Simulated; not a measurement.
# TiAu: one atom moved over a plane

This session takes TiAu and sets out to map the energy of atom 2 (Au) over a plane.

Program: an electronic-structure code. Level of theory: DFT PBEsol, scalar-relativistic, plane waves, PAW. These are calculated values, not measurements.

## 1. The system as given

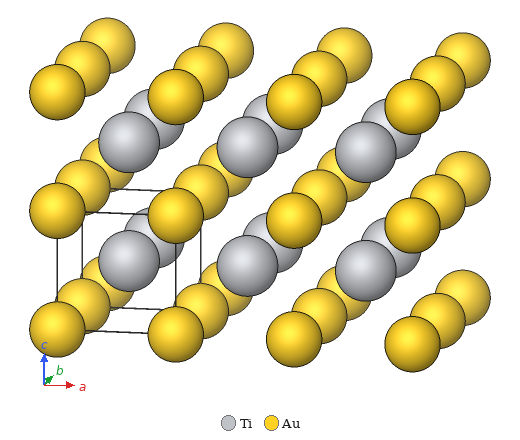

The starting structure, seen slightly off an axis (titanium light grey, gold amber). 3×2×2 cells are drawn. Atoms on the faces are drawn again on the opposite ones.

As a file:

```
Ti Au
1.0
     3.25400    0.00000    0.00000
     0.00000    3.25400    0.00000
     0.00000    0.00000    3.25400
Ti Au
1 1
Direct
  0.50000 0.50000 0.50000
  0.00000 0.00000 0.00000
```

No relaxation comes first: the listed cell is the starting point.

## 2. The reference cell

The reference gives a free energy of -15481.6756 eV, pressure -4.88 GPa, largest force 0.000 eV/Å and gap on the mesh none (metal). It was computed beforehand with the settings of the runs below.

## 3. Next: one atom moved over a plane

Atom 2 (Au) is moved by p along (1.000, 0.000, 0.000) and q along (0.000, 0.000, 1.000) (Å), all else fixed; its images in the other cells move with it. Points alike by symmetry are run once.

## 4. At p = -0.600, q = -0.600

input.yaml

```yaml
crystal:
  lattice:
    - [3.254, 0.0, 0.0]
    - [0.0, 3.254, 0.0]
    - [0.0, 0.0, 3.254]
  atoms:
    - { symbol: Ti, position: [0.5, 0.5, 0.5] }
    - { symbol: Au, position: [-0.184388445, 0.0, -0.184388445] }
basis:
  ecutwfc: 420
kpoints:
  mp_grid: { grid: [14, 14, 14] }
hamiltonian:
  xc: pbesol
scf:
  occupations: { method: gaussian, width: 0.15 }
output:
  forces: true
  stress: true
  eigenvalues: true
```

Started as:

```bash
$ dft run input.yaml --threads 1 --pin off --max-ram 2560MiB --backend cpu --events-out ev --progress --plain --runs-dir out
```

Standard output:

```text
Warning: RAYON_NUM_THREADS=1 ignored (pool sized by the plan → 1); use --threads N
Engine: dft, aarch64-unknown-linux-gnu
Pseudopotentials: kind: paw
Pseudopotential: Ti, paw, valence charge 12, recommended cutoff 420 eV (normal), Ti.paw
Pseudopotential: Au, paw, valence charge 19, recommended cutoff 420 eV (normal), Au.paw
Functional definition: PBEsol
  exchange = pbesol_x
  correlation = pbesol_c
Crystal: 2 atoms, lattice volume = 34.455 Å³
Basis set: ecut = 420 eV, 691 PW (Γ), exchange–correlation on 48×48×48 points (8 copies of the dense FFT grid, shifted against one another)
Bands: 20, of which v1, the nominal top of the filled ones, is band 16 counted from 1 (15 counted from 0)
Symmetry: 4 space group operations
Space group: Amm2 (ITA 38), of the structure as read, at distance tolerance 3.3e-5 Å
k-points: 456 of 2744 (time reversal used)
Non-local potential: Ti, projectors of the file, l = 0: 3, l = 1: 2, l = 2: 3, l = 3: 1
Non-local potential: Au, projectors of the file, l = 0: 3, l = 1: 2, l = 2: 2, l = 3: 1
PAW form: soft (Blöchl's): semilocal exchange-correlation on the pseudo side does not see the compensation charge
PAW frozen core: Ti, regenerated for the run's functional, and the local potential with it (the file was generated under x = pbe(κ = 0.804, μ = 0.2195149727645171), c = pbe(β = 0.06672455060314922))
PAW frozen core: Au, regenerated for the run's functional, and the local potential with it (the file was generated under x = pbe(κ = 0.804, μ = 0.2195149727645171), c = pbe(β = 0.06672455060314922))
PAW one-centre angular grid: Ti, 590 points (default); XC on 64 Gauss nodes
PAW one-centre angular grid: Au, 590 points (default); XC on 64 Gauss nodes
Initial density: superposition of atomic densities (neutral atoms: chi_scale 0, normalization atom), corrected by the library's trained network
Initial wavefunctions: pseudopotential atomic-orbital guess
Functional: x = pbesol(κ = 0.804, μ = 0.12345679012345678), c = pbesol(β = 0.046)
SCF iter   1: F=—  HF=-15479.671677 eV  |F-HF|=—  |Δ(HF+E_count)|=         —  Δρ=9.82e-3  dr2=2.07e-2  ethr=1.77e-3  ⟨swp⟩=4.5  Hψ=34879  notcnv=0
preconditioner: auto → none  [metal: Δε(μ)=0.007 eV  Ē_g=7.012 eV  σ=0.150 eV  W_gap=0.03  n_scr=6 (ndim 8)  ℏωp=24.5 eV  f_vac=0.000  D(μ)=2.08/eV (n_scr^D=18)  sad-step TF]
SCF iter   2: F=—  HF=-15479.667550 eV  |F-HF|=—  |Δ(HF+E_count)|=   4.13e-3  Δρ=4.98e-3  dr2=5.76e-3  ethr=6.68e-5  ⟨swp⟩=1.8  Hψ=14438  notcnv=0
SCF iter   3: F=—  HF=-15479.665947 eV  |F-HF|=—  |Δ(HF+E_count)|=   1.60e-3  Δρ=9.12e-4  dr2=3.31e-4  ethr=1.86e-5  ⟨swp⟩=2.1  Hψ=13599  notcnv=0
SCF iter   4: F=—  HF=-15479.665829 eV  |F-HF|=—  |Δ(HF+E_count)|=   1.17e-4  Δρ=2.29e-4  dr2=1.30e-5  ethr=1.07e-6  ⟨swp⟩=2.2  Hψ=15449  notcnv=0
SCF iter   5: F=—  HF=-15479.665800 eV  |F-HF|=—  |Δ(HF+E_count)|=   2.92e-5  Δρ=5.59e-5  dr2=9.51e-7  ethr=4.20e-8  ⟨swp⟩=2.3  Hψ=14526  notcnv=0
SCF iter   6: F=-15479.665800 eV  HF=-15479.665800 eV  |F-HF|=2.20e-8  |Δ(HF+E_count)|=   4.97e-8  Δρ=1.38e-5  dr2=6.25e-8  ethr=3.23e-10  ⟨swp⟩=6.1  Hψ=40874  notcnv=0
SCF 1 converged in 6 iterations: F = -15479.665800 eV  dr2 = 6.25e-8
SCF converged after 6 iterations
Free energy (F): -15479.665800 eV
Harris-Foulkes:  -15479.665800 eV  (|F-HF|=2.20e-8)
Internal energy: -15479.641694 eV  (E = F + TS)
E sigma→0 (E₀):  -15479.653747 eV
Entropy (-TS):   -0.024106 eV (-12.053 meV/atom)
Fermi energy:    17.387727 eV
--- Per-component energies (eV) ---
  E_band       = -418.262563
  E_kinetic    = 885.886245
  E_local      = -2955.075057  (includes V_loc(G=0)·N_el)
  E_nonlocal   = 83.547529
  E_hartree    = 1251.429400
  E_xc         = -326.976405
  E_vxc        = -401.016443  (∫ρ·V_xc dr)
  E_paw        = -10587.970784  (= ΣΔE_a)
  E_vpaw       = -534.460069  (= ΣTr[D̂ρ^β])
  E_aug_tail   = 0.001437  (compensation charges beyond the density's cutoff)
  E_ewald      = -3830.932921
  E_core_change = 0.448863  (= ΣΔE_core)
  E_smearing   = -0.024106  (= −TS)
  E_closure    = -0.000000  (closes the sum)
  Σ components = -15479.665800   (vs F -15479.665800, Δ=0.00e0)
--- Forces (eV/Å), atoms counted from 1 ---
  atom   1  Ti    -5.37508056     0.00000000    -5.37508056
  atom   2  Au     5.37547254     0.00000000     5.37547254
  max |Σ_I F_I| component: 3.92e-4 eV/Å
--- Stress (GPa, compression-positive) ---
       20.111835       0.000000      24.193672
        0.000000      54.282623       0.000000
       24.193672       0.000000      20.111835
  P = ⅓ Tr σ = 31.5021 GPa (315.021 kbar)
--- Band table (eV; the first three rows and the last of 456) ---
  k-point 0: bands = ["-89.9761", "-41.5227", "-41.4986", "-41.1409", "-39.5780", "-16.1671", "-16.0980", "-15.8872", "8.6606", "9.7238", "10.5608", "11.1581", "12.1682", "12.1931", "16.2470", "17.5763", "18.6166", "19.3795", "20.1569", "24.2826"]
  k-point 1: bands = ["-89.9761", "-41.5225", "-41.4996", "-41.1415", "-39.5770", "-16.1671", "-16.1013", "-15.8900", "8.7490", "9.7403", "10.5975", "11.1526", "12.1346", "12.1702", "16.2650", "17.5660", "18.6091", "19.3779", "20.0917", "24.5003"]
  k-point 2: bands = ["-89.9760", "-41.5221", "-41.5022", "-41.1433", "-39.5742", "-16.1669", "-16.1112", "-15.8972", "9.0035", "9.7833", "10.7143", "11.1375", "12.0425", "12.1061", "16.3027", "17.5361", "18.5790", "19.3634", "19.9514", "24.0147"]
  k-point 455: bands = ["-89.9738", "-41.6379", "-41.4427", "-41.1624", "-39.5375", "-16.2522", "-16.1790", "-15.9938", "10.8099", "10.8380", "11.0458", "12.3551", "12.8409", "15.3585", "15.4578", "15.8663", "19.3636", "19.5995", "19.9295", "21.4050"]
```

It took 24 s on 1 thread of Arm Neoverse V1, shared host; peak memory 0.58 GiB.

## 5. p = -0.600, q = 0.000

input.yaml, as its differences from that of step 4:

```diff
@@ -7,3 +7,3 @@
     - { symbol: Ti, position: [0.5, 0.5, 0.5] }
-    - { symbol: Au, position: [-0.184388445, 0.0, -0.184388445] }
+    - { symbol: Au, position: [-0.184388445, 0.0, 0.0] }
 basis:
```

Started as:

```bash
$ dft run input.yaml --threads 1 --pin off --max-ram 2560MiB --backend cpu --events-out ev --progress --plain --runs-dir out
```

Standard output:

```text
Warning: RAYON_NUM_THREADS=1 ignored (pool sized by the plan → 1); use --threads N
Engine: dft, aarch64-unknown-linux-gnu
Pseudopotentials: kind: paw
Pseudopotential: Ti, paw, valence charge 12, recommended cutoff 420 eV (normal), Ti.paw
Pseudopotential: Au, paw, valence charge 19, recommended cutoff 420 eV (normal), Au.paw
Functional definition: PBEsol
  exchange = pbesol_x
  correlation = pbesol_c
Crystal: 2 atoms, lattice volume = 34.455 Å³
Basis set: ecut = 420 eV, 691 PW (Γ), exchange–correlation on 48×48×48 points (8 copies of the dense FFT grid, shifted against one another)
Bands: 20, of which v1, the nominal top of the filled ones, is band 16 counted from 1 (15 counted from 0)
Symmetry: 8 space group operations
Space group: P4mm (ITA 99), of the structure as read, at distance tolerance 3.3e-5 Å
k-points: 288 of 2744 (time reversal used)
Non-local potential: Ti, projectors of the file, l = 0: 3, l = 1: 2, l = 2: 3, l = 3: 1
Non-local potential: Au, projectors of the file, l = 0: 3, l = 1: 2, l = 2: 2, l = 3: 1
PAW form: soft (Blöchl's): semilocal exchange-correlation on the pseudo side does not see the compensation charge
PAW frozen core: Ti, regenerated for the run's functional, and the local potential with it (the file was generated under x = pbe(κ = 0.804, μ = 0.2195149727645171), c = pbe(β = 0.06672455060314922))
PAW frozen core: Au, regenerated for the run's functional, and the local potential with it (the file was generated under x = pbe(κ = 0.804, μ = 0.2195149727645171), c = pbe(β = 0.06672455060314922))
PAW one-centre angular grid: Ti, 590 points (default); XC on 64 Gauss nodes
PAW one-centre angular grid: Au, 590 points (default); XC on 64 Gauss nodes
Initial density: superposition of atomic densities (neutral atoms: chi_scale 0, normalization atom), corrected by the library's trained network
Initial wavefunctions: pseudopotential atomic-orbital guess
Functional: x = pbesol(κ = 0.804, μ = 0.12345679012345678), c = pbesol(β = 0.046)
SCF iter   1: F=—  HF=-15481.126624 eV  |F-HF|=—  |Δ(HF+E_count)|=         —  Δρ=9.11e-3  dr2=2.42e-2  ethr=1.77e-3  ⟨swp⟩=4.2  Hψ=21325  notcnv=0
preconditioner: auto → none  [metal: Δε(μ)=0.004 eV  Ē_g=6.404 eV  σ=0.150 eV  W_gap=0.02  n_scr=6 (ndim 8)  ℏωp=24.5 eV  f_vac=0.000  D(μ)=2.84/eV (n_scr^D=26)  sad-step TF]
SCF iter   2: F=—  HF=-15481.122547 eV  |F-HF|=—  |Δ(HF+E_count)|=   4.08e-3  Δρ=4.96e-3  dr2=7.73e-3  ethr=7.80e-5  ⟨swp⟩=1.0  Hψ=8074  notcnv=0  defer=1
SCF iter   3: F=—  HF=-15481.120654 eV  |F-HF|=—  |Δ(HF+E_count)|=   1.89e-3  Δρ=3.82e-4  dr2=5.63e-5  ethr=2.49e-5  ⟨swp⟩=2.5  Hψ=8603  notcnv=0  defer=1
SCF iter   4: F=—  HF=-15481.120622 eV  |F-HF|=—  |Δ(HF+E_count)|=   3.22e-5  Δρ=1.60e-4  dr2=9.48e-6  ethr=1.82e-7  ⟨swp⟩=2.2  Hψ=8836  notcnv=0  defer=1
SCF iter   5: F=—  HF=-15481.120620 eV  |F-HF|=—  |Δ(HF+E_count)|=   2.45e-6  Δρ=4.36e-5  dr2=5.65e-7  ethr=3.06e-8  ⟨swp⟩=2.0  Hψ=7983  notcnv=0  defer=1
SCF iter   6: F=-15481.120620 eV  HF=-15481.120620 eV  |F-HF|=2.32e-8  |Δ(HF+E_count)|=   5.69e-8  Δρ=9.12e-6  dr2=3.45e-8  ethr=3.23e-10  ⟨swp⟩=5.9  Hψ=24971  notcnv=0
SCF 1 converged in 6 iterations: F = -15481.120620 eV  dr2 = 3.45e-8
SCF converged after 6 iterations
Free energy (F): -15481.120620 eV
Harris-Foulkes:  -15481.120620 eV  (|F-HF|=2.32e-8)
Internal energy: -15481.087972 eV  (E = F + TS)
E sigma→0 (E₀):  -15481.104296 eV
Entropy (-TS):   -0.032648 eV (-16.324 meV/atom)
Fermi energy:    17.347056 eV
--- Per-component energies (eV) ---
  E_band       = -409.371712
  E_kinetic    = 879.251504
  E_local      = -2793.851428  (includes V_loc(G=0)·N_el)
  E_nonlocal   = 82.985498
  E_hartree    = 1176.669485
  E_xc         = -325.445256
  E_vxc        = -398.988297  (∫ρ·V_xc dr)
  E_paw        = -10586.530171  (= ΣΔE_a)
  E_vpaw       = -532.106017  (= ΣTr[D̂ρ^β])
  E_aug_tail   = 0.001513  (compensation charges beyond the density's cutoff)
  E_ewald      = -3914.617980
  E_core_change = 0.448863  (= ΣΔE_core)
  E_smearing   = -0.032648  (= −TS)
  E_closure    = 0.000000  (closes the sum)
  Σ components = -15481.120620   (vs F -15481.120620, Δ=0.00e0)
--- Forces (eV/Å), atoms counted from 1 ---
  atom   1  Ti    -2.38748219     0.00000000     0.00000000
  atom   2  Au     2.38785712    -0.00000000     0.00000000
  max |Σ_I F_I| component: 3.75e-4 eV/Å
--- Stress (GPa, compression-positive) ---
        2.491320       0.000000       0.000000
        0.000000      12.178953       0.000000
        0.000000       0.000000      12.178953
  P = ⅓ Tr σ = 8.9497 GPa (89.497 kbar)
--- Band table (eV; the first three rows and the last of 288) ---
  k-point 0: bands = ["-89.4358", "-40.8397", "-40.8397", "-40.7118", "-39.8411", "-16.2160", "-16.2160", "-16.0879", "8.5437", "10.2340", "11.0514", "11.9097", "12.7521", "12.7521", "16.4017", "17.9714", "18.7907", "18.7907", "19.6410", "24.0816"]
  k-point 1: bands = ["-89.4358", "-40.8434", "-40.8396", "-40.7107", "-39.8390", "-16.2232", "-16.2161", "-16.0870", "8.6356", "10.2870", "11.0597", "11.8958", "12.6977", "12.7490", "16.4461", "17.9468", "18.7965", "18.8072", "19.5128", "23.5670"]
  k-point 2: bands = ["-89.4357", "-40.8534", "-40.8391", "-40.7078", "-39.8333", "-16.2435", "-16.2166", "-16.0845", "8.9025", "10.4391", "11.0905", "11.8615", "12.5508", "12.7349", "16.5612", "17.8762", "18.7757", "18.8279", "19.2536", "22.4460"]
  k-point 287: bands = ["-89.4342", "-40.8628", "-40.8628", "-40.7176", "-39.8253", "-16.3216", "-16.3216", "-16.1877", "11.1882", "11.3144", "11.3144", "13.4235", "13.4849", "14.8734", "15.5988", "15.5988", "19.3944", "19.4777", "19.8185", "22.7374"]
```

It took 15 s on 1 thread of Arm Neoverse V1, shared host; peak memory 0.47 GiB.

(Part 1 of 2 ends here.)
